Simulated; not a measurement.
**AlSiH3+ (doublet): correlated methods under varied settings**

What do other methods and options give for AlSiH3+ (doublet) at this geometry, and how long do they take?

Computed with an electronic-structure code, Gaussian basis. Level: the settings change from run to run.

32 further runs of the same task are left out: 6 for a known fault of the program, 11 that didn't finish, 15 set aside as unsound or not needed.

### Step 1. What is computed

The geometry is a PBE0/def2-TZVP stationary point (not a proven minimum) of the parent state, kept for this charge and spin.

5 atoms, charge 1, spin multiplicity 2.

Atoms are counted from 1 here; the program's logs count them from 0.

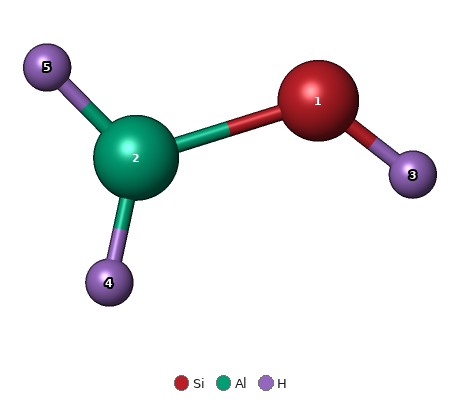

The geometry (silicon red, aluminium teal, hydrogen purple); atoms are numbered from 1 in the order of the file.

### Step 2. MP2 on ROHF/6-31G

in.yaml

```yaml
crystal:
  periodic: [false, false, false]
  atoms:
    - {symbol: Si, position_ang: [0.000000, -0.088069, 1.200716]}
    - {symbol: Al, position_ang: [0.000000, 0.045214, -1.184371]}
    - {symbol: H, position_ang: [0.000000, 1.090439, 2.125646]}
    - {symbol: H, position_ang: [0.000000, 1.468638, -1.885604]}
    - {symbol: H, position_ang: [0.000000, -1.315430, -1.992670]}
basis:
  gaussian: {orbitals: 6-31G}
total_charge: 1
magnetization: {spin_polarized: false, initial_magnetization: 1}
correlation: {method: mp2, electrons: outside_noble_gas}
accuracy: high
```

The run is started by

```sh
$ dft run in.yaml --threads 1 --pin off --events-out ev --progress --plain --max-ram 2393MiB
```

The program printed:

```text
Functional definition: HF
  name "HF"
  cite "Fock, Z. Phys. 61, 126 (1930) doi:10.1007/BF01340294"
  parent pbe
  exchange = exact_x
  correlation = 0
720 factors; integrals over basis functions are off by at most 3.2e-9 eV
mean field evaluation 1: about -14480.2961 eV, gradient 8.6e0 eV
mean field evaluation 2: about -14480.2990 eV, gradient 8.6e0 eV
mean field evaluation 4: about -14481.0142 eV, gradient 6.1e-1 eV
mean field evaluation 8: about -14481.0198 eV, gradient 6.9e-4 eV
mean field evaluation 16: about -14480.3000 eV, gradient 3.2e-2 eV
mean field evaluation 32: about -14480.6575 eV, gradient 1.4e0 eV
mean field -14481.01977572 eV, -532.1676611699 hartree, gradient 2.2e-8 eV, S^2 0.750000; 6 other end points of the search recorded, 0 dependent functions left out
mean field evaluation 64: about -14480.3665 eV, gradient 4.0e-2 eV
10 core orbitals not correlated: weight in the atoms' cores, before any rotation towards them, 1.000 or more for the frozen orbitals, at most 0.000 for the correlated occupied ones
reference -14481.01977572 eV, -532.1676611699 hartree; 5, 4 occupied and 17, 18 virtual orbitals, 720 factors
second order -1.68902809 eV of doubles, -0.01172209 eV of singles
Total energy: -14482.72052589 eV, -532.2301625861 hartree
```

It took 1.5 s on 1 thread of Arm Neoverse N1, shared host.

### Step 3. CISD/cc-pVDZ

Edit in.yaml of step 2 so:

```diff
@@ -9,6 +9,6 @@
 basis:
-  gaussian: {orbitals: 6-31G}
+  gaussian: {orbitals: cc-pVDZ}
 total_charge: 1
 magnetization: {spin_polarized: false, initial_magnetization: 1}
-correlation: {method: mp2, electrons: outside_noble_gas}
-accuracy: high
+correlation: {active_space: {ras: {orbitals: [4, 1, 36], electrons: 9, max_holes: 2, max_particles: 2}, fixed_orbitals: true}}
+output: {forces: true}
```

Same command.

The program printed:

```text
Functional definition: HF
  name "HF"
  cite "Fock, Z. Phys. 61, 126 (1930) doi:10.1007/BF01340294"
  parent pbe
  exchange = exact_x
  correlation = 0
494 factors; integrals over basis functions are off by at most 1.2e-3 eV
mean field evaluation 1: about -14482.1950 eV, gradient 1.0e1 eV
mean field evaluation 2: about -14482.1958 eV, gradient 1.0e1 eV
mean field evaluation 4: about -14483.0637 eV, gradient 8.6e-1 eV
mean field evaluation 8: about -14483.0790 eV, gradient 7.7e-4 eV
mean field evaluation 16: about -14482.2900 eV, gradient 3.9e-6 eV
mean field evaluation 32: about -14482.2910 eV, gradient 7.5e-3 eV
mean field -14483.07902039 eV, -532.2433370158 hartree, gradient 2.9e-6 eV, S^2 0.750000; 7 other end points of the search recorded, 0 dependent functions left out
reference -14483.07902039 eV, -532.2433370158 hartree; 15, 14 occupied and 36, 37 virtual orbitals, 494 factors
state -14487.12293180 eV, -532.3919480190 hartree
the calculation of the forces begins
Total energy: -14487.12293180 eV, -532.3919480190 hartree
Atom 0 at     0.000000    -0.088069     1.200716 Å, force    -0.000000     0.014940     2.016143 eV/Å
Atom 1 at     0.000000     0.045214    -1.184371 Å, force     0.000000     0.059104    -2.899936 eV/Å
Atom 2 at     0.000000     1.090439     2.125646 Å, force    -0.000000    -0.074972    -0.009638 eV/Å
Atom 3 at     0.000000     1.468638    -1.885604 Å, force     0.000000    -0.047757     0.458338 eV/Å
Atom 4 at     0.000000    -1.315430    -1.992670 Å, force    -0.000000     0.048686     0.435092 eV/Å
Dipole moment:     0.000000     0.007317     0.525044 e Å
```

Run time: 5.5 s. Hardware: 1 thread of Arm Neoverse N1, shared host.

From the report: 31,636 determinants.

### Step 4. BCCD(T) on UHF/def2-SVP

Edit in.yaml of step 3 so:

```diff
@@ -9,6 +9,7 @@
 basis:
-  gaussian: {orbitals: cc-pVDZ}
+  gaussian: {orbitals: def2-SVP}
 total_charge: 1
-magnetization: {spin_polarized: false, initial_magnetization: 1}
-correlation: {active_space: {ras: {orbitals: [4, 1, 36], electrons: 9, max_holes: 2, max_particles: 2}, fixed_orbitals: true}}
+magnetization: {spin_polarized: true, initial_magnetization: 1}
+hamiltonian: {pseudopotentials: {relativity: none}}
+correlation: {method: bccd_t, electrons: outside_noble_gas}
 output: {forces: true}
```

Same command.

The program printed:

```text
Functional definition: HF
  name "HF"
  cite "Fock, Z. Phys. 61, 126 (1930) doi:10.1007/BF01340294"
  parent pbe
  exchange = exact_x
  correlation = 0
481 factors; integrals over basis functions are off by at most 1.2e-3 eV
mean field evaluation 1: about -14477.5243 eV, gradient 8.1e0 eV
mean field evaluation 2: about -14477.5269 eV, gradient 8.1e0 eV
mean field evaluation 4: about -14478.4456 eV, gradient 7.5e-1 eV
mean field evaluation 8: about -14478.4602 eV, gradient 5.3e-3 eV
mean field evaluation 16: about -14476.8172 eV, gradient 6.2e0 eV
mean field evaluation 32: about -14478.3662 eV, gradient 1.3e0 eV
mean field evaluation 64: about -14477.7386 eV, gradient 2.0e-3 eV
mean field evaluation 96: about -14475.1944 eV, gradient 1.1e-1 eV
mean field evaluation 128: about -14475.2292 eV, gradient 1.6e-1 eV
mean field evaluation 160: about -14475.2342 eV, gradient 1.7e-1 eV
mean field -14478.46023289 eV, -532.0735997059 hartree, gradient 8.0e-6 eV, S^2 0.760675; 7 other end points of the search recorded, 0 dependent functions left out
determinant -14478.46023289 eV, -532.0735997059 hartree, with singles and doubles -14482.68852198 eV, -532.2289864640 hartree
determinant -14477.73859226 eV, -532.0470799020 hartree, with singles and doubles -14482.10578011 eV, -532.2075710952 hartree
determinant -14475.06632701 eV, -531.9488759654 hartree, with singles and doubles -14479.22084877 eV, -532.1015518239 hartree
10 core orbitals not correlated: weight in the atoms' cores, before any rotation towards them, 1.000 or more for the frozen orbitals, at most 0.000 for the correlated occupied ones
reference -14478.46023289 eV, -532.0735997059 hartree; 5, 4 occupied and 36, 37 virtual orbitals, 481 factors
second order -3.21078355 eV of doubles, -0.00000000 eV of singles
cycle   1  -4.22663174 eV  change    1.7e-3 eV  update   3.6e-3
cycle   2  -4.22530432 eV  change    1.3e-3 eV  update   1.3e-3
cycle   3  -4.22505559 eV  change    2.5e-4 eV  update   7.6e-4
cycle   4  -4.22517342 eV  change   -1.2e-4 eV  update   4.4e-4
cycle   5  -4.22533709 eV  change   -1.6e-4 eV  update   2.0e-4
cycle   6  -4.22535393 eV  change   -1.7e-5 eV  update   6.7e-5
cycle   7  -4.22537070 eV  change   -1.7e-5 eV  update   2.6e-5
cycle   8  -4.22537867 eV  change   -8.0e-6 eV  update   1.1e-5
cycle   9  -4.22537616 eV  change    2.5e-6 eV  update   5.0e-6
cycle  10  -4.22537363 eV  change    2.5e-6 eV  update   2.0e-6
cycle  11  -4.22537327 eV  change    3.6e-7 eV  update   8.5e-7
cycle  12  -4.22537352 eV  change   -2.5e-7 eV  update   4.2e-7
cycle  13  -4.22537372 eV  change   -2.0e-7 eV  update   1.8e-7
perturbative correction -0.08961485 eV, -0.0032932849 hartree
the calculation of the forces begins
Total energy: -14482.77522146 eV, -532.2321726111 hartree
Atom 0 at     0.000000    -0.088069     1.200716 Å, force     0.000000     0.066733     1.842479 eV/Å
Atom 1 at     0.000000     0.045214    -1.184371 Å, force     0.000000     0.033113    -2.712702 eV/Å
Atom 2 at     0.000000     1.090439     2.125646 Å, force    -0.000000    -0.117243    -0.053726 eV/Å
Atom 3 at     0.000000     1.468638    -1.885604 Å, force     0.000000    -0.094114     0.469041 eV/Å
Atom 4 at     0.000000    -1.315430    -1.992670 Å, force     0.000000     0.111512     0.454909 eV/Å
Dipole moment:    -0.000000     0.020905     0.499986 e Å
```

Wall time 12 s (1 thread of Arm Neoverse N1, shared host).

From the report: ⟨S²⟩ of the determinant 0.761 (pure doublet: 0.75); correlation -4.3150 eV; largest double amplitude 0.05.

### Step 5. CCSDT(Q)/B on UHF/6-31G*

Edit in.yaml of step 4 so:

```diff
@@ -9,7 +9,5 @@
 basis:
-  gaussian: {orbitals: def2-SVP}
+  gaussian: {orbitals: "6-31G*"}
 total_charge: 1
 magnetization: {spin_polarized: true, initial_magnetization: 1}
-hamiltonian: {pseudopotentials: {relativity: none}}
-correlation: {method: bccd_t, electrons: outside_noble_gas}
-output: {forces: true}
+correlation: {method: ccsdt_q_b, electrons: outside_noble_gas}
```

Same command.

The program printed:

```text
Functional definition: HF
  name "HF"
  cite "Fock, Z. Phys. 61, 126 (1930) doi:10.1007/BF01340294"
  parent pbe
  exchange = exact_x
  correlation = 0
777 factors; integrals over basis functions are off by at most 2.1e-7 eV
mean field evaluation 1: about -14481.3709 eV, gradient 7.8e0 eV
mean field evaluation 2: about -14481.4002 eV, gradient 7.9e0 eV
mean field evaluation 4: about -14482.2940 eV, gradient 7.2e-1 eV
mean field evaluation 8: about -14482.3088 eV, gradient 7.1e-3 eV
mean field evaluation 16: about -14482.2658 eV, gradient 2.8e-1 eV
mean field evaluation 32: about -14481.9159 eV, gradient 1.3e0 eV
mean field evaluation 64: about -14477.1351 eV, gradient 1.0e1 eV
mean field evaluation 96: about -14478.7401 eV, gradient 7.9e-2 eV
mean field evaluation 128: about -14478.8890 eV, gradient 9.4e-2 eV
mean field evaluation 160: about -14479.1526 eV, gradient 5.5e-4 eV
mean field evaluation 192: about -14481.5314 eV, gradient 3.5e-1 eV
mean field evaluation 224: about -14479.0871 eV, gradient 8.9e-1 eV
mean field -14482.30881663 eV, -532.2150325497 hartree, gradient 1.2e-6 eV, S^2 0.758879; 8 other end points of the search recorded, 0 dependent functions left out
determinant -14482.30881663 eV, -532.2150325497 hartree, with singles and doubles -14485.80072560 eV, -532.3433578374 hartree
determinant -14481.55987190 eV, -532.1875093387 hartree, with singles and doubles -14485.22293065 eV, -532.3221242645 hartree
determinant -14479.15263605 eV, -532.0990450528 hartree, with singles and doubles -14482.84903108 eV, -532.2348850645 hartree
determinant -14478.82967167 eV, -532.0871763306 hartree, with singles and doubles -14482.63280915 eV, -532.2269390553 hartree
10 core orbitals not correlated: weight in the atoms' cores, before any rotation towards them, 1.000 or more for the frozen orbitals, at most 0.000 for the correlated occupied ones
reference -14482.30881663 eV, -532.2150325497 hartree; 5, 4 occupied and 29, 30 virtual orbitals, 777 factors
second order -2.57962104 eV of doubles, -0.00000000 eV of singles
cycle   1  -3.18271668 eV  change   -6.0e-1 eV  update   7.4e-2
cycle   2  -3.55555934 eV  change   -3.7e-1 eV  update   3.5e-2
cycle   3  -3.58774118 eV  change   -3.2e-2 eV  update   1.2e-2
cycle   4  -3.59509830 eV  change   -7.4e-3 eV  update   6.2e-3
cycle   5  -3.59617845 eV  change   -1.1e-3 eV  update   3.2e-3
cycle   6  -3.59610862 eV  change    7.0e-5 eV  update   1.8e-3
cycle   7  -3.59632375 eV  change   -2.2e-4 eV  update   8.5e-4
cycle   8  -3.59679851 eV  change   -4.7e-4 eV  update   4.6e-4
cycle   9  -3.59682286 eV  change   -2.4e-5 eV  update   2.1e-4
cycle  10  -3.59663453 eV  change    1.9e-4 eV  update   1.0e-4
cycle  11  -3.59661920 eV  change    1.5e-5 eV  update   5.2e-5
cycle  12  -3.59664275 eV  change   -2.4e-5 eV  update   2.8e-5
cycle  13  -3.59667550 eV  change   -3.3e-5 eV  update   1.6e-5
cycle  14  -3.59668621 eV  change   -1.1e-5 eV  update   9.7e-6
cycle  15  -3.59668384 eV  change    2.4e-6 eV  update   5.5e-6
cycle  16  -3.59668069 eV  change    3.2e-6 eV  update   3.3e-6
cycle  17  -3.59667938 eV  change    1.3e-6 eV  update   1.1e-6
cycle  18  -3.59667926 eV  change    1.2e-7 eV  update   5.2e-7
perturbative correction -0.00239627 eV, -0.0000880612 hartree
Total energy: -14485.90789216 eV, -532.3472961357 hartree
```

It took 23 s on 1 thread of Arm Neoverse N1, shared host.

From the report: ⟨S²⟩ of the determinant 0.759 (pure doublet: 0.75); correlation -3.5991 eV; T1 0.020; largest double amplitude 0.06.

### Step 6. CASSCF(1,2)/cc-pVDZ

Edit in.yaml of step 5 so:

```diff
@@ -9,5 +9,6 @@
 basis:
-  gaussian: {orbitals: "6-31G*"}
+  gaussian: {orbitals: cc-pVDZ}
 total_charge: 1
-magnetization: {spin_polarized: true, initial_magnetization: 1}
-correlation: {method: ccsdt_q_b, electrons: outside_noble_gas}
+magnetization: {spin_polarized: false, initial_magnetization: 1}
+correlation: {active_space: {window: {electrons: 1, orbitals: 2}}}
+output: {forces: true}
```

Launched as before.

The program printed:

```text
Functional definition: HF
  name "HF"
  cite "Fock, Z. Phys. 61, 126 (1930) doi:10.1007/BF01340294"
  parent pbe
  exchange = exact_x
  correlation = 0
494 factors; integrals over basis functions are off by at most 1.2e-3 eV
mean field evaluation 1: about -14482.1950 eV, gradient 1.0e1 eV
mean field evaluation 2: about -14482.1958 eV, gradient 1.0e1 eV
mean field evaluation 4: about -14483.0637 eV, gradient 8.6e-1 eV
mean field evaluation 8: about -14483.0790 eV, gradient 7.7e-4 eV
mean field evaluation 16: about -14482.2900 eV, gradient 3.9e-6 eV
mean field evaluation 32: about -14482.2910 eV, gradient 7.5e-3 eV
mean field -14483.07902039 eV, -532.2433370158 hartree, gradient 2.9e-6 eV, S^2 0.750000; 7 other end points of the search recorded, 0 dependent functions left out
reference -14483.07902039 eV, -532.2433370158 hartree; 15, 14 occupied and 36, 37 virtual orbitals, 494 factors
state -14483.07902039 eV, -532.2433370158 hartree
the calculation of the forces begins
Total energy: -14483.07902039 eV, -532.2433370158 hartree
Atom 0 at     0.000000    -0.088069     1.200716 Å, force    -0.000000     0.173476     2.160142 eV/Å
Atom 1 at     0.000000     0.045214    -1.184371 Å, force     0.000000     0.098072    -2.973623 eV/Å
Atom 2 at     0.000000     1.090439     2.125646 Å, force     0.000000    -0.233985    -0.122291 eV/Å
Atom 3 at     0.000000     1.468638    -1.885604 Å, force    -0.000000    -0.110893     0.483729 eV/Å
Atom 4 at     0.000000    -1.315430    -1.992670 Å, force    -0.000000     0.073330     0.452044 eV/Å
Dipole moment:     0.000000    -0.011326     0.594244 e Å
```

Run time: 2.4 s. Hardware: 1 thread of Arm Neoverse N1, shared host.

From the report: 2 determinants; active occupations 1.00, 0.00. With so small a space the active step adds no correlation: the energy is the mean field's.

### Step 7. BCCD(T) on UHF/def2-SVP

Edit in.yaml of step 6 so:

```diff
@@ -9,6 +9,6 @@
 basis:
-  gaussian: {orbitals: cc-pVDZ}
+  gaussian: {orbitals: def2-SVP}
 total_charge: 1
-magnetization: {spin_polarized: false, initial_magnetization: 1}
-correlation: {active_space: {window: {electrons: 1, orbitals: 2}}}
+magnetization: {spin_polarized: true, initial_magnetization: 1}
+correlation: {method: bccd_t, electrons: outside_noble_gas}
 output: {forces: true}
```

Launched as before.

The program printed:

```text
Functional definition: HF
  name "HF"
  cite "Fock, Z. Phys. 61, 126 (1930) doi:10.1007/BF01340294"
  parent pbe
  exchange = exact_x
  correlation = 0
481 factors; integrals over basis functions are off by at most 1.2e-3 eV
mean field evaluation 1: about -14477.5243 eV, gradient 8.1e0 eV
mean field evaluation 2: about -14477.5269 eV, gradient 8.1e0 eV
mean field evaluation 4: about -14478.4456 eV, gradient 7.5e-1 eV
mean field evaluation 8: about -14478.4602 eV, gradient 5.3e-3 eV
mean field evaluation 16: about -14476.8172 eV, gradient 6.2e0 eV
mean field evaluation 32: about -14478.3662 eV, gradient 1.3e0 eV
mean field evaluation 64: about -14477.7386 eV, gradient 2.0e-3 eV
mean field evaluation 96: about -14475.1944 eV, gradient 1.1e-1 eV
mean field evaluation 128: about -14475.2292 eV, gradient 1.6e-1 eV
mean field evaluation 160: about -14475.2342 eV, gradient 1.7e-1 eV
mean field -14478.46023289 eV, -532.0735997059 hartree, gradient 8.0e-6 eV, S^2 0.760675; 7 other end points of the search recorded, 0 dependent functions left out
determinant -14478.46023289 eV, -532.0735997059 hartree, with singles and doubles -14482.68852198 eV, -532.2289864640 hartree
determinant -14477.73859226 eV, -532.0470799020 hartree, with singles and doubles -14482.10578011 eV, -532.2075710952 hartree
determinant -14475.06632701 eV, -531.9488759654 hartree, with singles and doubles -14479.22084877 eV, -532.1015518239 hartree
10 core orbitals not correlated: weight in the atoms' cores, before any rotation towards them, 1.000 or more for the frozen orbitals, at most 0.000 for the correlated occupied ones
reference -14478.46023289 eV, -532.0735997059 hartree; 5, 4 occupied and 36, 37 virtual orbitals, 481 factors
second order -3.21078355 eV of doubles, -0.00000000 eV of singles
cycle   1  -4.22663174 eV  change    1.7e-3 eV  update   3.6e-3
cycle   2  -4.22530432 eV  change    1.3e-3 eV  update   1.3e-3
cycle   3  -4.22505559 eV  change    2.5e-4 eV  update   7.6e-4
cycle   4  -4.22517342 eV  change   -1.2e-4 eV  update   4.4e-4
cycle   5  -4.22533709 eV  change   -1.6e-4 eV  update   2.0e-4
cycle   6  -4.22535393 eV  change   -1.7e-5 eV  update   6.7e-5
cycle   7  -4.22537070 eV  change   -1.7e-5 eV  update   2.6e-5
cycle   8  -4.22537867 eV  change   -8.0e-6 eV  update   1.1e-5
cycle   9  -4.22537616 eV  change    2.5e-6 eV  update   5.0e-6
cycle  10  -4.22537363 eV  change    2.5e-6 eV  update   2.0e-6
cycle  11  -4.22537327 eV  change    3.6e-7 eV  update   8.5e-7
cycle  12  -4.22537352 eV  change   -2.5e-7 eV  update   4.2e-7
cycle  13  -4.22537372 eV  change   -2.0e-7 eV  update   1.8e-7
perturbative correction -0.08961485 eV, -0.0032932849 hartree
the calculation of the forces begins
Total energy: -14482.77522146 eV, -532.2321726111 hartree
Atom 0 at     0.000000    -0.088069     1.200716 Å, force     0.000000     0.066733     1.842479 eV/Å
Atom 1 at     0.000000     0.045214    -1.184371 Å, force     0.000000     0.033113    -2.712702 eV/Å
Atom 2 at     0.000000     1.090439     2.125646 Å, force    -0.000000    -0.117243    -0.053726 eV/Å
Atom 3 at     0.000000     1.468638    -1.885604 Å, force     0.000000    -0.094114     0.469041 eV/Å
Atom 4 at     0.000000    -1.315430    -1.992670 Å, force     0.000000     0.111512     0.454909 eV/Å
Dipole moment:    -0.000000     0.020905     0.499986 e Å
```

It took 12 s on 1 thread of Arm Neoverse N1, shared host.

From the report: ⟨S²⟩ of the determinant 0.761 (pure doublet: 0.75); correlation -4.3150 eV; largest double amplitude 0.05.

[end of part 1 of 2]
